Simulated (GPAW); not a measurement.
# A GW chain in GPAW: HgS (Cinnabar), part 2 of 2

Aim: the G0W0 gap of HgS (Cinnabar) on PBE, step by step.

GPAW 26.7.0; PBE and many-body steps on it, plane waves. Known limits of the many-body steps: not at the basis limit; no spin-orbit coupling; coarse k mesh.

So far. Step 3 (Bands along the symmetry lines): The gap is 1.436 eV, as in the run before at this level. Step 4 (Empty states on the mesh, 3×3×2 mesh, 123 bands): On this mesh the gap is 1.470 eV. The earlier step found 1.436 eV, so this mesh misses an edge.

### 5. Screening and self-energy, 3×3×2 mesh, 113 bands, screening to 50 eV

G0W0 replaces the xc potential by the self-energy, built once from these orbitals. Only a window of levels is corrected, while the sums run over the empty bands that the input names.

This step: G0W0 on PBE, plane waves, PAW.

The input, run.py:

```python
import json
import numpy as np
from gpaw.mpi import world
from gpaw.response.g0w0 import G0W0

gw = G0W0('full.gpw',
    filename='gw',
    kpts=[0],
    bands=(34, 38),
    ecut=50,
    nbands=113,
    integrate_gamma='WS',
    ppa=True)
gw.calculate()
res = {mode: {k: v for k, v in r.items() if k != 'sigma_eskwn'}
       for mode, r in gw.all_results.items()}

if world.rank == 0:
    with open('result.json', 'w') as f:
        json.dump(res, f, default=lambda x: x.tolist())
```

On the command line:

```sh
$ mpirun -n 4 gpaw python run.py
```

Numbers of over 12 decimals in the logs are rounded to 6 here.

The program printed:

```text
Using integrator: PointIntegrator
FrequencyGridDescriptor(from 0.000+0.000j to 0.000+27.211j eV, 2 points)
Nonperiodic BCs:  [False False False]
Using integrator: PointIntegrator
FrequencyGridDescriptor(from 0.000+0.000j to 0.000+27.211j eV, 2 points)
Nonperiodic BCs:  [False False False]
  ___  _ _ _
 |   || | | |
 | | || | | |
 |__ ||_____|
 |___|

BZ k-points: Symmetries present (total): 2

  [... matrices ...]
18 k-points: 3 x 3 x 2 Monkhorst-Pack grid + [0.000000,0.000000,1/4]
8 k-points in the irreducible part of the Brillouin zone
       k-points in crystal coordinates                weights
   0:     0.00000000    0.00000000    0.00000000          1/18
   1:     0.00000000    0.00000000    0.50000000          1/18
   2:     0.33333333   -0.33333333    0.00000000          2/18
   3:     0.33333333   -0.33333333    0.50000000          2/18
   4:     0.33333333    0.00000000    0.00000000          4/18
   5:     0.33333333    0.00000000    0.50000000          4/18
   6:     0.33333333    0.33333333    0.00000000          2/18
   7:     0.33333333    0.33333333    0.50000000          2/18

Distributing spins, k-points and bands (1 x 1 x 4) over 4 processes
Number of blocks: 1

Quasi particle states:
k-points (IBZ indices): [0]
Band range: (34, 38)
  [... matrices ...]
Computational parameters:
Plane wave cut-off: 50 eV
Number of bands: 113
Coulomb cutoff: None
Broadening: 0.1 eV

fxc modes: GW
Kernel: RPA
Using Godby-Needs plasmon-pole approximation:
  Fitting energy: i*E0, E0 = 1.000 Hartree
Summing all q:

Calculating screened Coulomb potential
No Coulomb truncation
FrequencyGridDescriptor(from 0.000+0.000j to 0.000+27.211j eV, 2 points)
Removing empty qpoint cache files...

Calculating chi0 body with:
    Ground state adapter containing:
    Number of spins: 1
    Number of kpoints: 18
    Number of irreducible kpoints: 8
    Number of completely occupied states: 36
    Number of partially occupied states: 36
    Occupied states memory: 11.6279296875 M / cpu

    Linear response parametrization:
    q_c: [0.0, 0.0, 0.0]
    Number of frequency points: 2
    Planewave cutoff: 50.0
    Number of bands: 113
    Number of planewaves: 113
    Broadening (eta): 1e-06
    comm.size: 4
    kncomm.size: 4
    blockcomm.size: 1

    Memory estimate of potentially large arrays:
        chi0_wGG: 0.389679 M / cpu
Integrating chi0 body.

Symmetries of q_c:
    Direct symmetries (Uq -> q): 2
    Indirect symmetries (TUq -> q): 2
In total 4 allowed symmetries.

  [... matrices ...]
8 groups of equivalent kpoints. 55.555556% reduction.

Integral kind: response function
Integrating chi0 head and wings.

Symmetries of q_c:
    Direct symmetries (Uq -> q): 2
    Indirect symmetries (TUq -> q): 2
In total 4 allowed symmetries.

  [... matrices ...]
8 groups of equivalent kpoints. 55.555556% reduction.

Integral kind: response function wings

Calculating chi0 body with:
    Ground state adapter containing:
    Number of spins: 1
    Number of kpoints: 18
    Number of irreducible kpoints: 8
    Number of completely occupied states: 36
    Number of partially occupied states: 36
    Occupied states memory: 11.6279296875 M / cpu

[... the further q-points ...]

Results:
f:      Occupation numbers
eps:     KS-eigenvalues [eV]
vxc:     KS vxc [eV]
exx:     Exact exchange [eV]
sigma:   Self-energies [eV]
dsigma:  Self-energy derivatives
Z:       Renormalization factors
qp:      QP-energies [eV]

k-point 0 (0): (0.000, 0.000, 0.000)                GW
band       f     eps     vxc     exx   sigma  dsigma       Z      qp
                                                                   GW
  34   1.000   4.734 -17.884 -20.786   2.887  -0.274   0.785   4.723
  35   1.000   4.734 -17.884 -20.786   2.887  -0.274   0.785   4.723
  36   0.000   6.205 -18.389 -15.208  -2.154  -0.244   0.804   7.030
  37   0.000   8.138 -13.668  -9.554  -3.251  -0.231   0.812   8.838
```

Elapsed: 27 s, on 4 MPI ranks of Intel Xeon Platinum 8488C (Sapphire Rapids), shared host; peak memory 1.3 GiB.

This step gave:

```yaml
g0w0_gap_on_the_points_computed: 2.307 eV
least_direct_g0w0_gap_on_the_computed_points: 2.307 eV
z_at_the_valence_top: 0.7847
z_at_the_conduction_bottom: 0.8037
starting_gap_on_the_mesh: 1.470 eV
k_of_the_valence_top: 0, 0, 0
k_of_the_conduction_bottom: 0, 0, 0
```

The gap on the mesh goes from 1.47 eV to 2.31 eV, a correction of +0.84 eV. The start differs from the 1.44 eV found before because the two sample other k points.

Limits: finite bands, cutoff and mesh; no spin-orbit coupling; coarse k mesh. v1 is the top filled band, c1 the lowest empty one. Levels before and after the correction, in eV, zero at the valence-band top of each column:

```tsv
	conduction bottom	valence top
Kohn-Sham	1.47	0.00
G0W0	2.31	0.00
```

```tsv
	level	energy (eV)
Kohn-Sham	Γ v2-v1	0.000
Kohn-Sham	Γ c1	1.470
Kohn-Sham	Γ c2	3.403
G0W0	Γ v2-v1	0.000
G0W0	Γ c1	2.307
G0W0	Γ c2	4.115
```

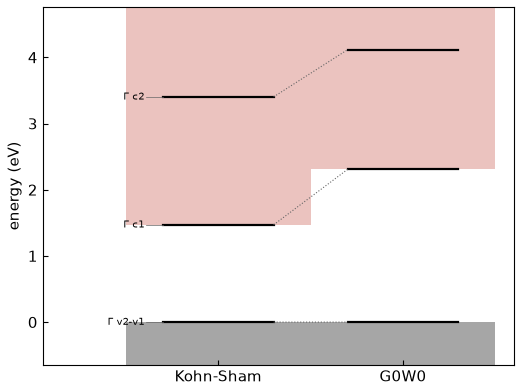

Levels before and after the correction. Shaded: valence and conduction bands.

### 6. Where the time went

Times are wall times on 4 MPI ranks of Intel Xeon Platinum 8488C (Sapphire Rapids), shared host, good to a factor of about two.

```tsv
step	time	share	memory (GiB)
ground state	33 s	26 %	0.9
bands along the symmetry lines	46 s	36 %	1.1
empty states on the mesh	23 s	18 %	0.96
screening and self-energy	27 s	21 %	1.3
```

### 7. Summary of results

```
PBE gap                              : 1.44 eV, indirect (only 34 meV under the direct gap)
G0W0 gap on the mesh                 : 2.31 eV
G0W0 gap over the zone (rigid shift) : 2.27 eV
GW settings                          : 3×3×2 mesh, 113 bands, screening to 50 eV, Godby-Needs plasmon pole
known limits                         : not at the basis limit; no spin-orbit coupling; coarse k mesh
```

**Reading.** G0W0 moves the gap on the mesh from 1.47 eV to 2.31 eV (+0.84 eV), with Z of 0.78 and 0.80 at the edges. The mesh misses the band edges by 0.03 eV in all; a rigid shift gives 2.27 eV for the zone. Only 1 of the mesh's irreducible points was corrected, so a valley elsewhere could overtake. Bands and cutoff are finite, so the gap is not at the basis limit. The miss can reach some tenths of an eV and take either sign; the mesh is an error of its own. These stock PAW sets were not made for GW. In the G0W0 run levels were corrected at 1 k point alone, so a gap called «on the mesh» is the least over those, and an edge elsewhere would be missed. The 3×3×2 mesh is coarse for this cell, which bears on the long-range parts of exchange and screening. The many-body steps are scalar-relativistic: spin-orbit coupling is not in them.

[Paths, hosts, dates, memory and timing lines, banners, echoed tables and standing remarks are left out of the program output.]

[Logs are printed without paths, hosts, clocks, repeated set-up lines and the standing remarks that a program may print on its own settings, such as how far it seeks lower states.]

[Runs of the session that timed out or met a known fault of the program may be left out.]

[Hosts, paths, dates, database ids (printed as entryN), source tags and the programs' standing remarks are cut or masked in the printed files.]
